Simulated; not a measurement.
**V_O (0) in a 24-atom cell of YVO4 (I4_1/amd)**

One charge state (0) of a vacancy in YVO4 (I4_1/amd), run in a cell of 24 host atoms with 1 O taken out.

Program: an electronic-structure code. Level of theory: plane-wave PAW DFT, PBEsol; relaxation and single points of a defect supercell. Results are calculated unless marked as measured.

## 1. Starting point

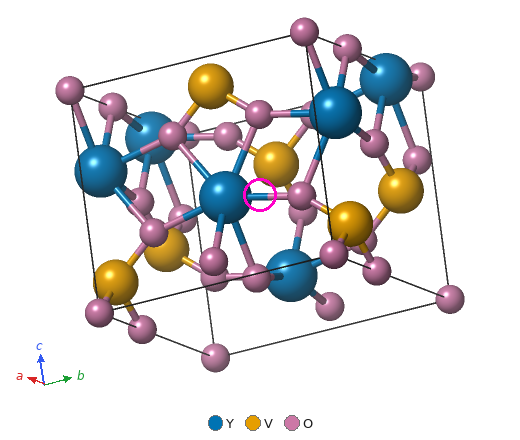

The cell as given, from a free direction (yttrium blue, vanadium orange, oxygen pink). A ring marks the centre wherever it is empty. Bonds to atoms that aren't drawn are left out. Some periodic images of atoms are drawn too.

The cell holds 23 atoms: 4 Y, 4 V and 15 O. Cell: a = 7.108 Å, b = 7.108 Å, c = 6.240 Å, α = 90.0°, β = 90.0°, γ = 90.0°. It derives from YVO4 (space group I4_1/amd). Nearest the centre at fractional (0.185, 0.500, 0.575): V7 at 1.71 Å, Y2 at 2.29 Å, Y3 at 2.42 Å, O15 at 2.62 Å, O20 at 2.67 Å, O22 at 2.86 Å, O16 at 2.86 Å, O10 at 3.03 Å.

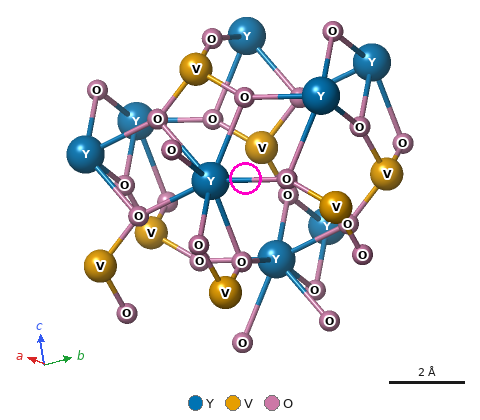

The atoms within 5 Å of the centre. A ring marks the centre wherever it is empty.

The host's dielectric constants go in as inputs: (4.01, 4.01, 4.89) for the electrons alone, (9.78, 9.78, 15.47) with the ions, from a response run on this crystal (DFPT, PBEsol) at that run's own cell.

The cell's shortest repeat is 6.2 Å.

The total moment is held at 2 μB.

## 2. Relaxation, PBEsol

Each atom starts 0.05 Å or so off its site in a random direction: a symmetric start keeps its symmetry, and would miss off-centre moves and Jahn–Teller distortions. Forces are taken at one point at (¼, ¼, ¼). The moment is locked at 2 μB to get this spin state; other moments, where tried, are runs of their own.

q0_M2.relax/input.yaml

```yaml
crystal:
  lattice:
    - [7.10835793, 0.0, 0.0]
    - [0.0, 7.10835793, 0.0]
    - [0.0, 0.0, 6.23950391]
  atoms:
    - { symbol: "Y", position: [0.0, 0.0, 0.0] }
    - { symbol: "Y", position: [0.5, 0.5, 0.5] }
    - { symbol: "Y", position: [0.0, 0.5, 0.25] }
    - { symbol: "Y", position: [0.5, 0.0, 0.75] }
    - { symbol: V, position: [0.0, 0.0, 0.5] }
    - { symbol: V, position: [0.5, 0.5, 0.0] }
    - { symbol: V, position: [0.0, 0.5, 0.75] }
    - { symbol: V, position: [0.5, 0.0, 0.25] }
    - { symbol: O, position: [0.18462198, 0.5, 0.57520486] }
    - { symbol: O, position: [0.68462198, 0.0, 0.07520486] }
    - { symbol: O, position: [0.0, 0.18462198, 0.32520486] }
    - { symbol: O, position: [0.5, 0.68462198, 0.82520486] }
    - { symbol: O, position: [0.0, 0.81537802, 0.32520486] }
    - { symbol: O, position: [0.5, 0.31537802, 0.82520486] }
    - { symbol: O, position: [0.31537802, 0.0, 0.07520486] }
    - { symbol: O, position: [0.81537802, 0.5, 0.57520486] }
    - { symbol: O, position: [0.0, 0.68462198, 0.92479514] }
    - { symbol: O, position: [0.5, 0.18462198, 0.42479514] }
    - { symbol: O, position: [0.18462198, 0.0, 0.67479514] }
    - { symbol: O, position: [0.68462198, 0.5, 0.17479514] }
    - { symbol: O, position: [0.31537802, 0.5, 0.17479514] }
    - { symbol: O, position: [0.81537802, 0.0, 0.67479514] }
    - { symbol: O, position: [0.0, 0.31537802, 0.92479514] }
    - { symbol: O, position: [0.5, 0.81537802, 0.42479514] }
  supercell: [1, 1, 1]
  defects: [{ vacancy: 8 }]
basis:
  ecutwfc: 420
  xc_grid: 2
hamiltonian:
  xc: pbesol
  pseudopotentials: { kind: paw, paw: { folder: soft_1 }, xc_functional: pbe }
kpoints:
  mp_grid: { grid: [1, 1, 1], shift: [0.25, 0.25, 0.25] }
magnetization:
  spin_polarized: true
  initial_magnetization: 2
  spin_locking: { lock_magnetization: hard }
scf:
  occupations: { method: fixed }
  max_iter: 60
output:
  forces: true
  charged_corrections: { epsilon: [4.01, 4.01, 4.89], static_epsilon: [9.78, 9.78, 15.47] }
relax:
  f_tol: 0.02
  max_steps: 80
  random_displacement: { amplitude: 0.05, seed: 9418 }
checkpoint:
  write: "../q0_M2.relax.run"
  compress: false
  write_wavefunctions: true
  write_every: 100000
```

The run is started by

```
$ dft run input.yaml --threads 4 --pin off --max-ram 15073MiB --backend cpu --events-out ev --progress --plain --runs-dir out
```

Numbers of over 12 decimals in the logs are rounded to 6 here.

Log:

```text
[... repeated set-up lines and file paths are left out, and long positions are rounded to six places ...]
Engine: dft, x86_64-unknown-linux-gnu
Pseudopotentials: kind: paw
Pseudopotential: Y, paw, valence charge 11, recommended cutoff 420 eV (normal), soft_1/Y.paw
Pseudopotential: V, paw, valence charge 13, recommended cutoff 420 eV (normal), soft_1/V.paw
Pseudopotential: O, paw, valence charge 6, recommended cutoff 420 eV (normal), soft_1/O.paw
Functional definition: PBEsol
  exchange = pbesol_x
  correlation = pbesol_c
Crystal: 23 atoms, lattice volume = 315.274 Å³
Basis set: ecut = 420 eV, 6121 PW (Γ), exchange–correlation on 96×96×90 points (8 copies of the dense FFT grid, shifted against one another)
Bands: 117, of which v1, the nominal top of the filled ones, is band 93 counted from 1 (92 counted from 0)
Symmetry: 1 space group operations
k-points: 1
Non-local potential: Y, projectors of the file, l = 0: 3, l = 1: 2, l = 2: 2, l = 3: 1
Non-local potential: V, projectors of the file, l = 0: 3, l = 1: 2, l = 2: 3, l = 3: 1
Non-local potential: O, projectors of the file, l = 0: 2, l = 1: 2, l = 2: 1
PAW form: soft (Blöchl's): semilocal exchange-correlation on the pseudo side does not see the compensation charge
PAW frozen core: Y, regenerated for the run's functional, and the local potential with it (the file was generated under x = pbe(κ = 0.804, μ = 0.219515), c = pbe(β = 0.066725))
PAW frozen core: V, regenerated for the run's functional, and the local potential with it (the file was generated under x = pbe(κ = 0.804, μ = 0.219515), c = pbe(β = 0.066725))
PAW frozen core: O, regenerated for the run's functional, and the local potential with it (the file was generated under x = pbe(κ = 0.804, μ = 0.219515), c = pbe(β = 0.066725))
PAW one-centre angular grid: Y, 590 points (default); XC on 64 Gauss nodes
PAW one-centre angular grid: V, 590 points (default); XC on 64 Gauss nodes
PAW one-centre angular grid: O, 110 points (default); XC on 64 Gauss nodes
Initial density: superposition of atomic densities (chi_scale 0.1, normalization cell, long waves kept (reshape's long-wave potential 0.13 eV rms))
Starting moments: Σ|m| = 2 μB on 23 of 23 sites
Initial wavefunctions: pseudopotential atomic-orbital guess
Functional: x = pbesol(κ = 0.804, μ = 0.123457), c = pbesol(β = 0.046)
SCF iter   1: F=—  HF=-35166.220395 eV  |F-HF|=—  |Δ(HF+E_count)|=         —  Δρ=5.23e-2 (↑5.23e-2 ↓2.96e-2)  dr2=2.21e1  dr2_m=1.34e0  M=2.000 μB ∫|m|=2.100 μB  β_m=0.30  ethr=3.10e-3  ⟨swp⟩=4.0  Hψ=638  notcnv=0  defer=36
preconditioner: auto → Resta (q_TF=auto, 2.499 Å⁻¹)  ε∞=5.0  [insulator: Δε(μ)=0.051 eV  Ē_g=12.609 eV  n_scr=80 (ndim 8)  ℏωp=25.3 eV  f_vac=0.000  ε∞_Penn≈5.0]
spin=Collinear: Resta preconditioning applied to the charge; magnetization (m = ρ↑ − ρ↓) channel mixes plain (no charge-response kernel on spin).
SCF iter   2: F=—  HF=-35164.903772 eV  |F-HF|=—  |Δ(HF+E_count)|=    1.32e0  Δρ=3.51e-2 (↑3.51e-2 ↓2.77e-2)  dr2=1.49e1  dr2_m=4.31e-1  M=2.000 μB ∫|m|=2.040 μB  β_m=0.28  ethr=3.10e-3  ⟨swp⟩=2.5  Hψ=448  notcnv=0  defer=36
SCF iter   3: F=—  HF=-35164.112767 eV  |F-HF|=—  |Δ(HF+E_count)|=   7.91e-1  Δρ=3.19e-2 (↑3.19e-2 ↓1.81e-2)  dr2=6.95e0  dr2_m=7.39e-1  M=2.000 μB ∫|m|=2.053 μB  β_m=0.33  ethr=3.10e-3  ⟨swp⟩=3.0  Hψ=542  notcnv=0  defer=34
SCF iter   4: F=—  HF=-35163.706384 eV  |F-HF|=—  |Δ(HF+E_count)|=   4.06e-1  Δρ=2.29e-2 (↑2.29e-2 ↓1.37e-2)  dr2=4.21e0  dr2_m=2.65e-1  M=2.000 μB ∫|m|=2.066 μB  β_m=0.29  ethr=3.10e-3  ⟨swp⟩=2.5  Hψ=423  notcnv=0  defer=32
SCF iter   5: F=—  HF=-35163.234678 eV  |F-HF|=—  |Δ(HF+E_count)|=   4.72e-1  Δρ=9.36e-3 (↑9.36e-3 ↓4.10e-3)  dr2=6.14e-1  dr2_m=5.54e-2  M=2.000 μB ∫|m|=2.132 μB  β_m=0.35  ethr=2.26e-3  ⟨swp⟩=2.5  Hψ=306  notcnv=0  defer=36
SCF iter   6: F=—  HF=-35163.208300 eV  |F-HF|=—  |Δ(HF+E_count)|=   2.64e-2  Δρ=6.34e-3 (↑6.34e-3 ↓2.63e-3)  dr2=1.96e-1  dr2_m=2.51e-2  M=2.000 μB ∫|m|=2.171 μB  β_m=0.57  ethr=3.30e-4  ⟨swp⟩=2.5  Hψ=271  notcnv=0  defer=44
SCF iter   7: F=—  HF=-35163.234607 eV  |F-HF|=—  |Δ(HF+E_count)|=   2.63e-2  Δρ=6.19e-3 (↑6.19e-3 ↓2.35e-3)  dr2=2.16e-1  dr2_m=2.72e-2  M=2.000 μB ∫|m|=2.198 μB  β_m=0.49  ethr=1.05e-4  ⟨swp⟩=2.0  Hψ=354  notcnv=0  defer=44
SCF iter   8: F=—  HF=-35163.232232 eV  |F-HF|=—  |Δ(HF+E_count)|=   2.38e-3  Δρ=4.90e-3 (↑4.90e-3 ↓1.02e-3)  dr2=1.22e-1  dr2_m=1.65e-2  M=2.000 μB ∫|m|=2.211 μB  β_m=0.45  ethr=1.05e-4  ⟨swp⟩=2.0  Hψ=212  notcnv=0  defer=44
SCF iter   9: F=—  HF=-35163.232738 eV  |F-HF|=—  |Δ(HF+E_count)|=   5.06e-4  Δρ=3.26e-3 (↑3.26e-3 ↓6.82e-4)  dr2=5.32e-2  dr2_m=7.26e-3  M=2.000 μB ∫|m|=2.221 μB  β_m=0.55  ethr=6.57e-5  ⟨swp⟩=2.0  Hψ=203  notcnv=0  defer=42
SCF iter  10: F=—  HF=-35163.232543 eV  |F-HF|=—  |Δ(HF+E_count)|=   1.95e-4  Δρ=1.38e-3 (↑1.38e-3 ↓4.07e-4)  dr2=8.68e-3  dr2_m=1.27e-3  M=2.000 μB ∫|m|=2.226 μB  β_m=0.49  ethr=2.86e-5  ⟨swp⟩=2.0  Hψ=205  notcnv=0  defer=43
SCF iter  11: F=—  HF=-35163.233008 eV  |F-HF|=—  |Δ(HF+E_count)|=   4.65e-4  Δρ=8.52e-4 (↑8.52e-4 ↓1.53e-4)  dr2=3.72e-3  dr2_m=5.28e-4  M=2.000 μB ∫|m|=2.229 μB  β_m=0.61  ethr=4.67e-6  ⟨swp⟩=2.0  Hψ=238  notcnv=0  defer=44
SCF iter  12: F=—  HF=-35163.233125 eV  |F-HF|=—  |Δ(HF+E_count)|=   1.17e-4  Δρ=7.17e-4 (↑7.17e-4 ↓1.33e-4)  dr2=2.93e-3  dr2_m=3.32e-4  M=2.000 μB ∫|m|=2.228 μB  β_m=0.55  ethr=2.00e-6  ⟨swp⟩=2.0  Hψ=204  notcnv=0  defer=44
SCF iter  13: F=—  HF=-35163.233188 eV  |F-HF|=—  |Δ(HF+E_count)|=   6.26e-5  Δρ=4.17e-4 (↑4.17e-4 ↓2.00e-4)  dr2=1.46e-3  dr2_m=5.96e-5  M=2.000 μB ∫|m|=2.228 μB  β_m=0.39  ethr=1.58e-6  ⟨swp⟩=2.0  Hψ=295  notcnv=0  defer=44
SCF iter  14: F=—  HF=-35163.233109 eV  |F-HF|=—  |Δ(HF+E_count)|=   7.87e-5  Δρ=2.47e-4 (↑2.47e-4 ↓1.07e-4)  dr2=4.57e-4  dr2_m=2.67e-5  M=2.000 μB ∫|m|=2.228 μB  β_m=0.59  ethr=7.85e-7  ⟨swp⟩=1.0  Hψ=201  notcnv=0  defer=44
SCF iter  15: F=—  HF=-35163.233090 eV  |F-HF|=—  |Δ(HF+E_count)|=   1.86e-5  Δρ=1.04e-4 (↑1.04e-4 ↓5.67e-5)  dr2=8.32e-5  dr2_m=4.39e-6  M=2.000 μB ∫|m|=2.228 μB  β_m=0.54  ethr=2.46e-7  ⟨swp⟩=1.5  Hψ=203  notcnv=0  defer=44
SCF iter  16: F=—  HF=-35163.233085 eV  |F-HF|=—  |Δ(HF+E_count)|=   5.82e-6  Δρ=6.99e-5 (↑6.99e-5 ↓2.00e-5)  dr2=2.63e-5  dr2_m=3.12e-6  M=2.000 μB ∫|m|=2.228 μB  β_m=0.56  ethr=4.48e-8  ⟨swp⟩=2.0  Hψ=274  notcnv=0  defer=44
SCF iter  17: F=—  HF=-35163.233085 eV  |F-HF|=—  |Δ(HF+E_count)|=   3.72e-7  Δρ=4.82e-5 (↑4.82e-5 ↓1.94e-5)  dr2=1.79e-5  dr2_m=1.07e-6  M=2.000 μB ∫|m|=2.228 μB  β_m=0.44  ethr=1.42e-8  ⟨swp⟩=2.0  Hψ=319  notcnv=0  defer=44
[...]
relax step  14: F+E_penalty+E_count = -35164.25962618 eV  Δ(F+E_penalty+E_count) = +2.927e-5 eV  max|allowed force component| = 1.383e-1 eV/Å  Δτ_max = 0.0137 Å  (8 SCF iters, dr2 threshold 4.70e-6 eV, rejected (line search))
SCF iter   1: F=—  HF=-35164.259803 eV  |F-HF|=—  |Δ(HF+E_count)|=         —  Δρ=8.69e-4 (↑8.69e-4 ↓4.44e-4)  dr2=1.81e-3  dr2_m=7.68e-4  M=2.000 μB ∫|m|=2.216 μB  β_m=0.30  ethr=7.50e-6  ⟨swp⟩=4.5  Hψ=465  notcnv=0  defer=44
SCF iter   2: F=—  HF=-35164.259877 eV  |F-HF|=—  |Δ(HF+E_count)|=   7.42e-5  Δρ=5.89e-4 (↑5.89e-4 ↓3.15e-4)  dr2=7.27e-4  dr2_m=3.75e-4  M=2.000 μB ∫|m|=2.215 μB  β_m=0.43  ethr=9.75e-7  ⟨swp⟩=1.5  Hψ=253  notcnv=0  defer=40
SCF iter   3: F=—  HF=-35164.260023 eV  |F-HF|=—  |Δ(HF+E_count)|=   1.46e-4  Δρ=4.51e-4 (↑4.51e-4 ↓1.98e-4)  dr2=8.29e-4  dr2_m=1.82e-4  M=2.000 μB ∫|m|=2.214 μB  β_m=0.51  ethr=3.91e-7  ⟨swp⟩=2.0  Hψ=370  notcnv=0  defer=38
SCF iter   4: F=—  HF=-35164.260053 eV  |F-HF|=—  |Δ(HF+E_count)|=   3.04e-5  Δρ=1.25e-4 (↑1.25e-4 ↓8.70e-5)  dr2=1.32e-4  dr2_m=6.33e-6  M=2.000 μB ∫|m|=2.214 μB  β_m=0.45  ethr=3.91e-7  ⟨swp⟩=2.0  Hψ=334  notcnv=0  defer=36
SCF iter   5: F=—  HF=-35164.260068 eV  |F-HF|=—  |Δ(HF+E_count)|=   1.47e-5  Δρ=5.03e-5 (↑5.03e-5 ↓3.91e-5)  dr2=2.38e-5  dr2_m=9.14e-7  M=2.000 μB ∫|m|=2.213 μB  β_m=0.45  ethr=7.09e-8  ⟨swp⟩=2.0  Hψ=291  notcnv=0  defer=34
SCF iter   6: F=—  HF=-35164.260350 eV  |F-HF|=—  |Δ(HF+E_count)|=   2.82e-4  Δρ=3.50e-5 (↑3.50e-5 ↓1.80e-5)  dr2=6.28e-6  dr2_m=7.95e-7  M=2.000 μB ∫|m|=2.213 μB  β_m=0.58  ethr=1.28e-8  ⟨swp⟩=2.0  Hψ=274  notcnv=0  defer=34
SCF iter   7: F=—  HF=-35164.260351 eV  |F-HF|=—  |Δ(HF+E_count)|=   8.12e-7  Δρ=1.47e-5 (↑1.47e-5 ↓8.30e-6)  dr2=8.96e-7  dr2_m=1.76e-7  M=2.000 μB ∫|m|=2.213 μB  β_m=0.68  ethr=3.38e-9  ⟨swp⟩=2.0  Hψ=365  notcnv=0  defer=34
SCF iter   8: F=—  HF=-35164.260352 eV  |F-HF|=—  |Δ(HF+E_count)|=   5.00e-7  Δρ=1.03e-5 (↑1.03e-5 ↓9.40e-6)  dr2=1.34e-6  dr2_m=1.92e-8  M=2.000 μB ∫|m|=2.213 μB  β_m=0.54  ethr=4.82e-10  ⟨swp⟩=2.0  Hψ=384  notcnv=0  defer=34
iter 9 did not close the SCF: its close was put off for a magnetic moment that had not settled (scf_convergence_deferred on its scf_iter line)
SCF iter   9: F=-35164.260352 eV  HF=-35164.260352 eV  |F-HF|=1.62e-8  |Δ(HF+E_count)|=   1.44e-7  Δρ=3.25e-6 (↑3.25e-6 ↓2.09e-6)  dr2=7.38e-8  dr2_m=4.76e-9  M=2.000 μB ∫|m|=2.213 μB  β_m=0.57  ethr=5.38e-11  ⟨swp⟩=2.0  Hψ=789  notcnv=0
SCF iter  10: F=-35164.260352 eV  HF=-35164.260352 eV  |F-HF|=1.12e-8  |Δ(HF+E_count)|=   1.66e-8  Δρ=1.75e-6 (↑1.75e-6 ↓1.42e-6)  dr2=2.91e-8  dr2_m=1.09e-9  M=2.000 μB ∫|m|=2.213 μB  ethr=3.97e-11  ⟨swp⟩=1.5  Hψ=611  notcnv=0
SCF 15 converged in 10 iterations: F = -35164.260352 eV  dr2 = 2.91e-8
relax step  15: F+E_penalty+E_count = -35164.26035164 eV  Δ(F+E_penalty+E_count) = -6.962e-4 eV  max|allowed force component| = 1.711e-2 eV/Å  Δτ_max = 0.0067 Å  (10 SCF iters, accepted)
NSCF: frozen V_eff on 1 k-points
the band table was solved once a step of the walk had ended and its energy, with any forces and stress, was formed, with the checks that follow a solve (1120 applications of the Hamiltonian). They found nothing against the state; [...]
SCF converged after 10 iterations
Stability checked in part: among states of this total moment the steps that led to this state did not find it unstable. No probe was made; neither looks for a lower state of another moment (fixed_total_moment; see scf.lower_state_search)
Magnetization: 2.0000 μB (94.0000 up, 92.0000 down)
Absolute magnetization: 2.2176 μB (∫|ρ↑−ρ↓|, with the PAW one-centre terms)
Spin contamination: 0.0135 ħ² per cell (⟨S²⟩ above its minimum at these occupations)
Per-site moments (μB) at R_I (Å): [(0.00527318, 0.927294), (0.0089008, 0.892535), (0.024995, 0.922275), [... 20 left out ...]
Free energy (F): -35164.260352 eV
Harris-Foulkes:  -35164.260352 eV  (|F-HF|=1.12e-8)
Internal energy: -35164.260352 eV  (E = F + TS)
E sigma→0 (E₀):  -35164.260352 eV
Fermi energy:    9.272330 (↑ 9.272330, ↓ 5.977231) eV
--- Per-component energies (eV) ---
  E_band       = -1700.335153
  E_kinetic    = 4963.965902
  E_local      = -14766.224565  (includes V_loc(G=0)·N_el)
  E_nonlocal   = 1222.120198
  E_hartree    = 5641.869361
  E_xc         = -2227.712662
  E_vxc        = -2762.080667  (∫ρ·V_xc dr)
  E_paw        = -17796.760639  (= ΣΔE_a)
  E_vpaw       = -1641.869522  (= ΣTr[D̂ρ^β])
  E_aug_tail   = 0.016431  (compensation charges beyond the density's cutoff)
  E_ewald      = -12203.257506
  E_core_change = 1.723129  (= ΣΔE_core)
  E_smearing   = -0.000000  (= −TS)
  E_closure    = -0.000000  (closes the sum)
  Σ components = -35164.260352   (vs F -35164.260352, Δ=0.00e0)
--- Forces (eV/Å), atoms counted from 1 ---
  atom   1  Y      0.00393436     0.00788096    -0.00804881
  atom   2  Y      0.00644731    -0.00110297    -0.00912628
  atom   3  Y     -0.00672938    -0.00450030    -0.01040382
  atom   4  Y     -0.00436324     0.00101824    -0.00678762
  atom   5  V      0.01010602     0.00628641     0.01711340
  atom   6  V      0.00500257    -0.00808584     0.00897515
  atom   7  V     -0.00630091    -0.00550044     0.00770044
  atom   8  V     -0.00303510     0.00132627     0.00690162
  atom   9  O      0.00054385    -0.00140210    -0.00656579
  atom  10  O      0.00218106    -0.00251551    -0.00154657
  atom  11  O     -0.00054513     0.00233085    -0.00240624
  atom  12  O     -0.00409101     0.00461128     0.00519504
  atom  13  O     -0.00067294     0.00036428    -0.00284244
  atom  14  O      0.00520134     0.00009925     0.00587698
  atom  15  O     -0.00151327    -0.00292778     0.00440959
  atom  16  O      0.00933194    -0.01295141    -0.00589084
  atom  17  O      0.00141165     0.00319914    -0.00005897
  atom  18  O     -0.00558053     0.00373635    -0.00784613
  atom  19  O     -0.00337957     0.01095395    -0.00026790
  atom  20  O      0.00007706     0.00121905     0.00753491
  atom  21  O     -0.00236357    -0.00364412    -0.00247803
  atom  22  O     -0.00668665     0.00170957    -0.00293801
  atom  23  O      0.00096964    -0.00205340     0.00352342
  max |Σ_I F_I| component: 5.45e-5 eV/Å
--- Band table (eV) ---
  k-point 0 ↑: bands = ["-57.2911", "-57.1392", "-57.0321", "-56.4141", [... 109 left out ...] "13.0739", "13.1891", "13.2830", "13.3910"]
  k-point 0 ↓: bands = ["-57.2307", "-57.1067", "-56.9807", "-55.1529", [... 109 left out ...] "13.1634", "13.3123", "13.3687", "13.4614"]
--- Relaxed structure (15 steps of the walk, 12 accepted, 0 SCFs on fresh bases) ---
  F+E_penalty+E_count = -35164.26035164 eV   max|allowed force component| = 1.711e-2 eV/Å
  atoms:
    - { symbol: Y, position: [0.004375, 0.000292, 0.002002] }
    - { symbol: Y, position: [0.523074, 0.501025, 0.499669] }
    - { symbol: Y, position: [-0.012550, 0.503328, 0.234912] }
    - { symbol: Y, position: [0.502618, 0.000633, 0.751974] }
    - { symbol: V, position: [0.004185, 0.002435, 0.501758] }
    - { symbol: V, position: [0.477678, 0.500632, 0.001307] }
    - { symbol: V, position: [-0.004589, 0.500510, 0.754912] }
    - { symbol: V, position: [0.504242, 0.001419, 0.252127] }
    - { symbol: O, position: [0.688259, 0.002107, 0.076504] }
    - { symbol: O, position: [0.006872, 0.189497, 0.329843] }
    - { symbol: O, position: [0.480978, 0.683827, 0.823172] }
    - { symbol: O, position: [0.009786, 0.816191, 0.327728] }
    - { symbol: O, position: [0.480825, 0.318585, 0.821455] }
    - { symbol: O, position: [0.320216, 0.001215, 0.077083] }
    - { symbol: O, position: [0.825167, 0.505765, 0.541855] }
    - { symbol: O, position: [0.002013, 0.691808, 0.922715] }
    - { symbol: O, position: [0.504095, 0.186476, 0.427961] }
    - { symbol: O, position: [0.188248, 0.001144, 0.677783] }
    - { symbol: O, position: [0.674605, 0.501235, 0.155408] }
    - { symbol: O, position: [0.308521, 0.501074, 0.201962] }
    - { symbol: O, position: [0.817012, 0.000801, 0.673870] }
    - { symbol: O, position: [0.005322, 0.310895, 0.921310] }
    - { symbol: O, position: [0.504866, 0.815405, 0.425597] }
```

Elapsed: 33 s, on 4 threads of Intel Xeon Platinum 8488C (Sapphire Rapids), shared host; peak memory 0.79 GiB; 2 min of CPU time.

(Part 1 of 2 ends here.)

[Logs are printed without paths, hosts, clocks, repeated set-up lines and the standing remarks that a program may print on its own settings, such as how far it seeks lower states.]

[Hosts, paths, dates, database ids (printed as entryN), source tags and the programs' standing remarks are cut or masked in the printed files.]

[A defect's name tells the site on which it was built; relaxed atoms can leave that site.]

[For some hosts the program warned that the k-mesh of the response run may be too coarse for force constants and the static dielectric constant; such warnings are not shown here.]
